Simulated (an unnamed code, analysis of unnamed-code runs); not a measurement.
# Sr_i (6-fold void) (+1) in a 56-atom cell of SrAl2S4 (Cccm)

Aim: the structure, spin and electronic states of Sr_i (6-fold void) in SrAl2S4 (Cccm) with charge +1. The model is a cell of 56 host atoms with 1 Sr put in.

Main program and level: unnamed code; plane-wave PAW DFT, PBEsol; relaxation and single points of a defect supercell at fixed charge in a uniform background.

## 1. The structure

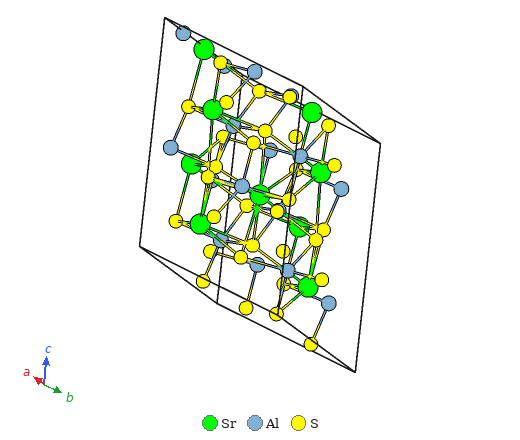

The starting structure, seen from a free direction (strontium green, aluminium light blue, sulfur yellow). Bonds to atoms that aren't drawn are left out.

The cell holds 57 atoms: 9 Sr, 16 Al and 32 S. Cell: a = 14.695 Å, b = 11.978 Å, c = 11.937 Å, α = 75.8°, β = 52.2°, γ = 52.0°. It derives from SrAl2S4 (space group Cccm). Nearest the centre at fractional (0.111, 0.111, 0.889): Sr57 at 0.00 Å, S30 at 2.94 Å, S27 at 2.94 Å, Sr3 at 2.97 Å, Sr2 at 2.97 Å, S46 at 3.04 Å, S45 at 3.04 Å, S44 at 3.21 Å. The cell carries charge +1.

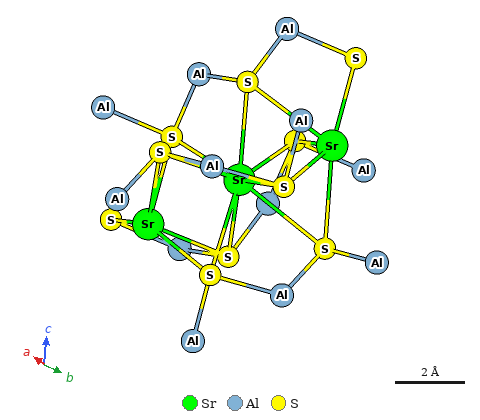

The atoms within 5 Å of the centre.

Screening for the image-charge correction: ε∞ = (5.15, 4.65, 4.64), ε0 = (9.32, 8.46, 7.92), from a response run on this crystal (DFPT, PBEsol) at that run's own cell.

The cell's shortest repeat is 11.8 Å.

The total moment is held at 1 μB.

## 2. Geometry, PBEsol

Each atom starts 0.05 Å or so off its site in a random direction: a symmetric start keeps its symmetry, and would miss off-centre moves and Jahn–Teller distortions. Forces are taken at the zone centre alone. The cell holds 1 electron fewer than the neutral one, with a uniform background that keeps it neutral on the whole. The electron count is odd, so at least one spin is unpaired; this run locks the moment at 1 μB.

The input, qp1_M1.relax_smeared/input.yaml:

```yaml
crystal:
  lattice:
    - [0.0, 10.36681709, 10.41477452]
    - [5.91708563, 0.0, 10.41477452]
    - [5.91708563, 10.36681709, 0.0]
  atoms:
    - { symbol: Sr, position: [0.375, 0.875, 0.125] }
    - { symbol: Sr, position: [0.375, 0.875, 0.625] }
    - { symbol: Sr, position: [0.875, 0.375, 0.125] }
    - { symbol: Sr, position: [0.875, 0.375, 0.625] }
    - { symbol: Sr, position: [0.125, 0.625, 0.375] }
    - { symbol: Sr, position: [0.125, 0.625, 0.875] }
    - { symbol: Sr, position: [0.625, 0.125, 0.375] }
    - { symbol: Sr, position: [0.625, 0.125, 0.875] }
    - { symbol: Al, position: [0.11860939, 0.88139061, 0.11981368] }
    - { symbol: Al, position: [0.11860939, 0.88139061, 0.61981368] }
    - { symbol: Al, position: [0.61860939, 0.38139061, 0.11981368] }
    - { symbol: Al, position: [0.61860939, 0.38139061, 0.61981368] }
    - { symbol: Al, position: [0.38139061, 0.61860939, 0.38018632] }
    - { symbol: Al, position: [0.38139061, 0.61860939, 0.88018632] }
    - { symbol: Al, position: [0.88139061, 0.11860939, 0.38018632] }
    - { symbol: Al, position: [0.88139061, 0.11860939, 0.88018632] }
    - { symbol: Al, position: [0.36981368, 0.13018632, 0.36860939] }
    - { symbol: Al, position: [0.36981368, 0.13018632, 0.86860939] }
    - { symbol: Al, position: [0.86981368, 0.63018632, 0.36860939] }
    - { symbol: Al, position: [0.86981368, 0.63018632, 0.86860939] }
    - { symbol: Al, position: [0.13018632, 0.36981368, 0.13139061] }
    - { symbol: Al, position: [0.13018632, 0.36981368, 0.63139061] }
    - { symbol: Al, position: [0.63018632, 0.86981368, 0.13139061] }
    - { symbol: Al, position: [0.63018632, 0.86981368, 0.63139061] }
    - { symbol: S, position: [0.32363615, 0.67636385, 0.09106717] }
    - { symbol: S, position: [0.32363615, 0.67636385, 0.59106717] }
    - { symbol: S, position: [0.82363615, 0.17636385, 0.09106717] }
    - { symbol: S, position: [0.82363615, 0.17636385, 0.59106717] }
    - { symbol: S, position: [0.17636385, 0.82363615, 0.40893283] }
    - { symbol: S, position: [0.17636385, 0.82363615, 0.90893283] }
    - { symbol: S, position: [0.67636385, 0.32363615, 0.40893283] }
    - { symbol: S, position: [0.67636385, 0.32363615, 0.90893283] }
    - { symbol: S, position: [0.34106717, 0.15893283, 0.07363615] }
    - { symbol: S, position: [0.34106717, 0.15893283, 0.57363615] }
    - { symbol: S, position: [0.84106717, 0.65893283, 0.07363615] }
    - { symbol: S, position: [0.84106717, 0.65893283, 0.57363615] }
    - { symbol: S, position: [0.15893283, 0.34106717, 0.42636385] }
    - { symbol: S, position: [0.15893283, 0.34106717, 0.92636385] }
    - { symbol: S, position: [0.65893283, 0.84106717, 0.42636385] }
    - { symbol: S, position: [0.65893283, 0.84106717, 0.92636385] }
    - { symbol: S, position: [0.41743096, 0.91743096, 0.33256904] }
    - { symbol: S, position: [0.41743096, 0.91743096, 0.83256904] }
    - { symbol: S, position: [0.91743096, 0.41743096, 0.33256904] }
    - { symbol: S, position: [0.91743096, 0.41743096, 0.83256904] }
    - { symbol: S, position: [0.08256904, 0.08256904, 0.16743096] }
    - { symbol: S, position: [0.08256904, 0.08256904, 0.66743096] }
    - { symbol: S, position: [0.58256904, 0.58256904, 0.16743096] }
    - { symbol: S, position: [0.58256904, 0.58256904, 0.66743096] }
    - { symbol: S, position: [0.08256904, 0.58256904, 0.16743096] }
    - { symbol: S, position: [0.08256904, 0.58256904, 0.66743096] }
    - { symbol: S, position: [0.58256904, 0.08256904, 0.16743096] }
    - { symbol: S, position: [0.58256904, 0.08256904, 0.66743096] }
    - { symbol: S, position: [0.41743096, 0.41743096, 0.33256904] }
    - { symbol: S, position: [0.41743096, 0.41743096, 0.83256904] }
    - { symbol: S, position: [0.91743096, 0.91743096, 0.33256904] }
    - { symbol: S, position: [0.91743096, 0.91743096, 0.83256904] }
    - { symbol: Sr, position: [0.110877, 0.110877, 0.889123] }
  host:
    repeats: [1, 1, 1]
    atoms:
      - { symbol: Sr, position: [0.375, 0.875, 0.125] }
      - { symbol: Sr, position: [0.375, 0.875, 0.625] }
      # ... 54 more atoms of the perfect host
total_charge: 1
basis:
  ecutwfc: 420
  xc_grid: 2
hamiltonian:
  xc: pbesol
kpoints:
  mp_grid: { grid: [1, 1, 1] }
magnetization:
  spin_polarized: true
  initial_magnetization: 1
  spin_locking: { lock_magnetization: hard }
scf:
  occupations: { method: fermi_dirac, width: 0.01 }
  max_iter: 80
output:
  forces: true
  charged_corrections:
    epsilon: [5.15, 4.65, 4.64]
    static_epsilon: [9.32, 8.46, 7.92]
    defect_position: [0.110877, 0.110877, 0.889123]
relax:
  f_tol: 0.01
  max_steps: 80
  random_displacement: { amplitude: 0.05, seed: 4938 }
checkpoint:
  write: "../qp1_M1.relax_smeared.run"
  compress: false
  write_wavefunctions: true
  write_every: 100000
```

Command:

```
$ dft run input.yaml --threads 4 --pin off --max-ram 7536MiB --backend cpu --events-out ev --progress --plain --runs-dir out
```

Numbers of over 12 decimals in the logs are rounded to 6 here.

The log of the run:

```text
[... repeated set-up lines and file paths are left out, and long positions are rounded to six places ...]
Engine: dft, aarch64-unknown-linux-gnu
Pseudopotentials: kind: paw
Pseudopotential: Sr, paw, valence charge 10, recommended cutoff 420 eV (normal), Sr.paw
Pseudopotential: Al, paw, valence charge 3, recommended cutoff 420 eV (normal), Al.paw
Pseudopotential: S, paw, valence charge 6, recommended cutoff 420 eV (normal), S.paw
Functional definition: PBEsol
  exchange = pbesol_x
  correlation = pbesol_c
Crystal: 57 atoms, lattice volume = 1277.713 Å³
Basis set: ecut = 420 eV, 24919 PW (Γ), exchange–correlation on 200×162×160 points (8 copies of the dense FFT grid, shifted against one another)
Bands: 222, of which v1, the nominal top of the filled ones, is band 165 counted from 1 (164 counted from 0)
Symmetry: 1 space group operations
k-points: 1
Non-local potential: Sr, projectors of the file, l = 0: 3, l = 1: 2, l = 2: 2
Non-local potential: Al, projectors of the file, l = 0: 2, l = 1: 2, l = 2: 1
Non-local potential: S, projectors of the file, l = 0: 2, l = 1: 2, l = 2: 2
PAW form: soft (Blöchl's): semilocal exchange-correlation on the pseudo side does not see the compensation charge
PAW frozen core: Sr, regenerated for the run's functional, and the local potential with it (the file was generated under x = pbe(κ = 0.804, μ = 0.219515), c = pbe(β = 0.066725))
PAW frozen core: Al, regenerated for the run's functional, and the local potential with it (the file was generated under x = pbe(κ = 0.804, μ = 0.219515), c = pbe(β = 0.066725))
PAW frozen core: S, regenerated for the run's functional, and the local potential with it (the file was generated under x = pbe(κ = 0.804, μ = 0.219515), c = pbe(β = 0.066725))
PAW one-centre angular grid: Sr, 110 points (default); XC on 64 Gauss nodes
PAW one-centre angular grid: Al, 110 points (default); XC on 64 Gauss nodes
PAW one-centre angular grid: S, 110 points (default); XC on 64 Gauss nodes
Initial density: superposition of atomic densities (chi_scale 0.1, normalization cell, long waves kept (reshape's long-wave potential 0.23 eV rms))
Starting moments: Σ|m| = 1 μB on 57 of 57 sites
Initial wavefunctions: pseudopotential atomic-orbital guess
Functional: x = pbesol(κ = 0.804, μ = 0.123457), c = pbesol(β = 0.046)
SCF iter   1: F=—  HF=-68244.736591 eV  |F-HF|=—  |Δ(HF+E_count)|=         —  Δρ=2.11e-2 (↑2.11e-2 ↓1.97e-2)  dr2=5.84e1  dr2_m=9.02e-2  M=1.000 μB ∫|m|=1.015 μB  β_m=0.30  ethr=3.10e-3  ⟨swp⟩=11.0  Hψ=3352  notcnv=0  defer=62
preconditioner: auto → Resta (q_TF=auto, 2.176 Å⁻¹)  ε∞=4.4  [insulator: Δε(μ)=0.194 eV  Ē_g=8.982 eV  σ=0.010 eV  W_gap=1.00  n_scr=192 (ndim 8)  ℏωp=16.7 eV  f_vac=0.000  D(μ)=0.01/eV (n_scr^D=0)  ε∞_Penn≈4.4]
spin=Collinear: Resta preconditioning applied to the charge; magnetization (m = ρ↑ − ρ↓) channel mixes plain (no charge-response kernel on spin).
SCF iter   2: F=—  HF=-68235.181137 eV  |F-HF|=—  |Δ(HF+E_count)|=    9.56e0  Δρ=1.46e-2 (↑1.46e-2 ↓1.37e-2)  dr2=2.36e1  dr2_m=5.41e-2  M=1.000 μB ∫|m|=1.021 μB  β_m=0.57  ethr=3.10e-3  ⟨swp⟩=3.0  Hψ=843  notcnv=0  defer=104
SCF iter   3: F=—  HF=-68227.535142 eV  |F-HF|=—  |Δ(HF+E_count)|=    7.65e0  Δρ=3.70e-3 (↑3.61e-3 ↓3.70e-3)  dr2=1.28e0  dr2_m=1.38e-3  M=1.000 μB ∫|m|=1.079 μB  β_m=0.68  ethr=3.10e-3  ⟨swp⟩=4.5  Hψ=1039  notcnv=0  defer=102
SCF iter   4: F=—  HF=-68227.267332 eV  |F-HF|=—  |Δ(HF+E_count)|=   2.68e-1  Δρ=1.38e-3 (↑1.38e-3 ↓1.23e-3)  dr2=9.13e-2  dr2_m=3.01e-3  M=1.000 μB ∫|m|=1.103 μB  β_m=0.84  ethr=3.90e-4  ⟨swp⟩=7.0  Hψ=755  notcnv=0  defer=102
SCF iter   5: F=—  HF=-68227.300549 eV  |F-HF|=—  |Δ(HF+E_count)|=   3.32e-2  Δρ=2.67e-4 (↑2.39e-4 ↓2.67e-4)  dr2=8.52e-3  dr2_m=4.05e-5  M=1.000 μB ∫|m|=1.109 μB  β_m=0.92  ethr=2.77e-5  ⟨swp⟩=4.0  Hψ=788  notcnv=0  defer=102
SCF iter   6: F=—  HF=-68227.309050 eV  |F-HF|=—  |Δ(HF+E_count)|=   8.50e-3  Δρ=1.07e-4 (↑1.07e-4 ↓9.37e-5)  dr2=1.13e-3  dr2_m=2.24e-5  M=1.000 μB ∫|m|=1.114 μB  β_m=0.96  ethr=2.59e-6  ⟨swp⟩=4.0  Hψ=692  notcnv=0  defer=102
SCF iter   7: F=—  HF=-68227.312668 eV  |F-HF|=—  |Δ(HF+E_count)|=   3.62e-3  Δρ=3.97e-5 (↑3.80e-5 ↓3.97e-5)  dr2=2.04e-4  dr2_m=4.55e-7  M=1.000 μB ∫|m|=1.114 μB  β_m=0.98  ethr=3.42e-7  ⟨swp⟩=3.0  Hψ=777  notcnv=0  defer=102
SCF iter   8: F=—  HF=-68227.312986 eV  |F-HF|=—  |Δ(HF+E_count)|=   3.18e-4  Δρ=1.43e-5 (↑1.24e-5 ↓1.43e-5)  dr2=1.80e-5  dr2_m=4.79e-7  M=1.000 μB ∫|m|=1.113 μB  β_m=0.99  ethr=6.19e-8  ⟨swp⟩=2.5  Hψ=615  notcnv=0  defer=102
SCF iter   9: F=—  HF=-68227.313014 eV  |F-HF|=—  |Δ(HF+E_count)|=   2.76e-5  Δρ=5.36e-6 (↑5.36e-6 ↓4.54e-6)  dr2=2.00e-6  dr2_m=6.09e-8  M=1.000 μB ∫|m|=1.113 μB  β_m=0.96  ethr=7.60e-10  ⟨swp⟩=5.5  Hψ=1484  notcnv=0
SCF iter  10: F=-68227.313015 eV  HF=-68227.313015 eV  |F-HF|=6.88e-8  |Δ(HF+E_count)|=   9.73e-7  Δρ=1.43e-6 (↑1.43e-6 ↓1.11e-6)  dr2=1.12e-7  dr2_m=2.68e-9  M=1.000 μB ∫|m|=1.113 μB  ethr=6.09e-10  ⟨swp⟩=4.0  Hψ=1135  notcnv=0
SCF 1 converged in 10 iterations: F = -68227.313015 eV  dr2 = 1.12e-7
  greatest PAW one-centre occupation: 0.987 electrons in one spin orbital (limit 2), on the Sr atom at site 56 (counted from 0), in its partial waves of l = 0
relax step   1: F+E_penalty+E_count = -68227.31301494 eV  Δ(F+E_penalty+E_count) = +0.000e0 eV  max|allowed force component| = 2.538e0 eV/Å  Δτ_max = 0.0000 Å  (10 SCF iters, dr2 threshold 2.50e-6 eV, accepted)
[... the SCF cycles and remarks between the steps are left out from here to the last step ...]
relax step   2: F+E_penalty+E_count = -68228.58523363 eV  Δ(F+E_penalty+E_count) = -1.272e0 eV  max|allowed force component| = 1.339e0 eV/Å  Δτ_max = 0.1974 Å  (6 SCF iters, dr2 threshold 1.00e-4 eV, accepted)
relax step   3: F+E_penalty+E_count = -68229.23498992 eV  Δ(F+E_penalty+E_count) = -6.498e-1 eV  max|allowed force component| = 6.530e-1 eV/Å  Δτ_max = 0.2000 Å  (6 SCF iters, dr2 threshold 1.00e-4 eV, accepted)
relax step   4: F+E_penalty+E_count = -68229.38878723 eV  Δ(F+E_penalty+E_count) = -1.538e-1 eV  max|allowed force component| = 2.424e-1 eV/Å  Δτ_max = 0.1490 Å  (6 SCF iters, dr2 threshold 1.00e-4 eV, accepted)
relax step   5: F+E_penalty+E_count = -68229.41062976 eV  Δ(F+E_penalty+E_count) = -2.184e-2 eV  max|allowed force component| = 3.994e-2 eV/Å  Δτ_max = 0.1136 Å  (6 SCF iters, dr2 threshold 8.10e-6 eV, accepted)
SCF iter   1: F=—  HF=-68229.413478 eV  |F-HF|=—  |Δ(HF+E_count)|=         —  Δρ=2.18e-4 (↑2.18e-4 ↓2.15e-4)  dr2=2.84e-3  dr2_m=7.06e-6  M=1.000 μB ∫|m|=1.109 μB  β_m=0.30  ethr=5.41e-5  ⟨swp⟩=5.5  Hψ=1083  notcnv=0  defer=104
SCF iter   2: F=—  HF=-68229.413525 eV  |F-HF|=—  |Δ(HF+E_count)|=   4.67e-5  Δρ=1.59e-4 (↑1.59e-4 ↓1.58e-4)  dr2=1.41e-3  dr2_m=2.72e-6  M=1.000 μB ∫|m|=1.109 μB  β_m=0.65  ethr=8.64e-7  ⟨swp⟩=2.0  Hψ=624  notcnv=0  defer=104
SCF iter   3: F=—  HF=-68229.413255 eV  |F-HF|=—  |Δ(HF+E_count)|=   2.70e-4  Δρ=2.56e-5 (↑2.56e-5 ↓2.48e-5)  dr2=3.21e-5  dr2_m=1.36e-7  M=1.000 μB ∫|m|=1.109 μB  β_m=0.69  ethr=4.29e-7  ⟨swp⟩=2.5  Hψ=646  notcnv=0  defer=104
SCF iter   4: F=—  HF=-68229.414451 eV  |F-HF|=—  |Δ(HF+E_count)|=   1.20e-3  Δρ=9.23e-6 (↑9.23e-6 ↓9.15e-6)  dr2=4.96e-6  dr2_m=1.89e-8  M=1.000 μB ∫|m|=1.109 μB  β_m=0.84  ethr=9.76e-9  ⟨swp⟩=2.0  Hψ=646  notcnv=0  defer=104
SCF iter   5: F=—  HF=-68229.414451 eV  |F-HF|=—  |Δ(HF+E_count)|=   4.04e-7  Δρ=1.78e-6 (↑1.71e-6 ↓1.78e-6)  dr2=2.72e-7  dr2_m=6.98e-10  M=1.000 μB ∫|m|=1.109 μB  β_m=0.92  ethr=1.51e-9  ⟨swp⟩=2.0  Hψ=556  notcnv=0  defer=104
SCF iter   6: F=-68229.414451 eV  HF=-68229.414451 eV  |F-HF|=1.21e-8  |Δ(HF+E_count)|=   1.15e-7  Δρ=5.25e-7 (↑5.25e-7 ↓5.03e-7)  dr2=2.80e-8  dr2_m=1.35e-10  M=1.000 μB ∫|m|=1.110 μB  ethr=3.04e-11  ⟨swp⟩=4.0  Hψ=1362  notcnv=0
SCF 6 converged in 6 iterations: F = -68229.414451 eV  dr2 = 2.80e-8
relax step   6: F+E_penalty+E_count = -68229.41445145 eV  Δ(F+E_penalty+E_count) = -3.822e-3 eV  max|allowed force component| = 5.140e-3 eV/Å  Δτ_max = 0.0095 Å  (6 SCF iters, accepted)
NSCF: frozen V_eff on 1 k-points
the band table was solved once a step of the walk had ended and its energy, with any forces and stress, was formed, with the checks that follow a solve (2239 applications of the Hamiltonian). They found nothing against the state; [...]
SCF converged after 6 iterations
Stability checked in part: among states of this total moment the steps that led to this state did not find it unstable. No probe was made; neither looks for a lower state of another moment (fixed_total_moment; see scf.lower_state_search)
Magnetization: 1.0000 μB (165.0000 up, 164.0000 down)
Absolute magnetization: 1.1085 μB (∫|ρ↑−ρ↓|, with the PAW one-centre terms)
Spin contamination: 0.0020 ħ² per cell (⟨S²⟩ above its minimum at these occupations)
Per-site moments (μB) at R_I (Å): [(0.00197365, 1.255927), (0.062756, 1.219128), (0.062789, 1.219261), [... 54 left out ...]
Free energy (F): -68229.414451 eV
Harris-Foulkes:  -68229.414451 eV  (|F-HF|=1.21e-8)
Internal energy: -68229.414451 eV  (E = F + TS)
E sigma→0 (E₀):  -68229.414451 eV
Fermi energy:    8.101283 (↑ 8.216654, ↓ 6.528837) eV
--- Per-component energies (eV) ---
  E_band       = -996.817373
  E_kinetic    = 6024.226178
  E_local      = -10723.343498  (includes V_loc(G=0)·N_el)
  E_nonlocal   = 2903.457635
  E_hartree    = 3065.038513
  E_xc         = -5267.833013
  E_vxc        = -4737.964435  (∫ρ·V_xc dr)
  E_paw        = -49771.493606  (= ΣΔE_a)
  E_vpaw       = -593.269660  (= ΣTr[D̂ρ^β])
  E_aug_tail   = -0.000000  (compensation charges beyond the density's cutoff)
  E_ewald      = -14462.964388
  E_core_change = 3.497729  (= ΣΔE_core)
  E_smearing   = -0.000000  (= −TS)
  E_closure    = -0.000000  (closes the sum)
  E_deformation_potential = 12.709573  (in the stress; not in F)
  Σ components = -68229.414451   (vs F -68229.414451, Δ=0.00e0)
--- Forces (eV/Å), atoms counted from 1 ---
  atom   1  Sr     0.00035518    -0.00165447    -0.00077928
  atom   2  Sr     0.00513999     0.00080065     0.00057623
  atom   3  Sr    -0.00270804    -0.00100766     0.00031451
  [... 12 atoms left out ...]
  atom  16  Al     0.00085811     0.00140914     0.00107264
  [... 10 atoms left out ...]
  atom  27  S     -0.00044242    -0.00084890    -0.00061137
  [... 2 atoms left out ...]
  atom  30  S     -0.00013122     0.00074239    -0.00072406
  [... 11 atoms left out ...]
  atom  42  S      0.00204430     0.00041390    -0.00066445
  [... 1 atom left out ...]
  atom  44  S     -0.00116628     0.00012322    -0.00061201
  atom  45  S     -0.00179598     0.00001564     0.00009174
  atom  46  S      0.00155299    -0.00024357     0.00020567
  [... 10 atoms left out ...]
  atom  57  Sr    -0.00069086     0.00000399    -0.00023370
  max |Σ_I F_I| component: 7.26e-6 eV/Å
--- Charged-cell corrections in eV (Makov–Payne, q = +1.000 e, ε = [9.320, 8.460, 7.920]) ---
  F (periodic)     = -68229.414451  (uncorrected; the corrections below are reported, never added to it)
  E_corr1          = +0.223219  (monopole, q²α_M/2ε̄L, of the cell on which ε is isotropic)
  F Makov-Payne    = -68229.191232  (F + E_corr1; no measured alignment; for a localised charge, not one spread in a band: unchecked)
  no potential alignment in this run, which stands beside a crystal: run the host's input off dft write-host-input, and read the two finished runs by dft place-levels (neither reads a slab, a wire or a sheet, whose cell leaves a vacuum)
--- Band table (eV) ---
  k-point 0 ↑: bands = ["-28.7401", "-28.7398", "-28.6664", "-28.6662", [... 214 left out ...] "10.9269", "10.9519", "10.9613", "10.9867"]
  k-point 0 ↓: bands = ["-28.7392", "-28.7390", "-28.6652", "-28.6650", [... 214 left out ...] "10.9447", "10.9712", "10.9986", "11.0217"]
--- Relaxed structure (6 steps of the walk, 6 accepted, 0 SCFs on fresh bases) ---
  F+E_penalty+E_count = -68229.41445145 eV   max|allowed force component| = 5.140e-3 eV/Å
  atoms:
    - { symbol: Sr, position: [0.372577, 0.877071, 0.122581] }
    - { symbol: Sr, position: [0.426077, 0.823566, 0.573709] }
    - { symbol: Sr, position: [0.823844, 0.425780, 0.176034] }
    [... 12 atoms left out ...]
    - { symbol: Al, position: [0.876387, 0.118252, 0.881807] }
    [... 10 atoms left out ...]
    - { symbol: S, position: [0.825598, 0.182962, 0.086984] }
    [... 2 atoms left out ...]
    - { symbol: S, position: [0.183086, 0.825479, 0.903987] }
    [... 11 atoms left out ...]
    - { symbol: S, position: [0.415536, 0.921948, 0.827206] }
    [... 1 atom left out ...]
    - { symbol: S, position: [0.922089, 0.415380, 0.834802] }
    - { symbol: S, position: [0.077134, 0.084664, 0.165595] }
    - { symbol: S, position: [0.084758, 0.077020, 0.672151] }
    [... 10 atoms left out ...]
    - { symbol: Sr, position: [0.124925, 0.124731, 0.874894] }
```

The job ended after 79 s (4 threads of Arm Neoverse V2, shared host; peak memory 2.1 GiB).

[end of part 1 of 2]

[Logs are printed without paths, hosts, clocks, repeated set-up lines and the standing remarks that a program may print on its own settings, such as how far it seeks lower states.]

[Hosts, paths, dates, database ids (printed as entryN), source tags and the programs' standing remarks are cut or masked in the printed files.]

[A defect's name tells the site on which it was built; relaxed atoms can leave that site.]

[For some hosts the program warned that the k-mesh of the response run may be too coarse for force constants and the static dielectric constant; such warnings are not shown here.]
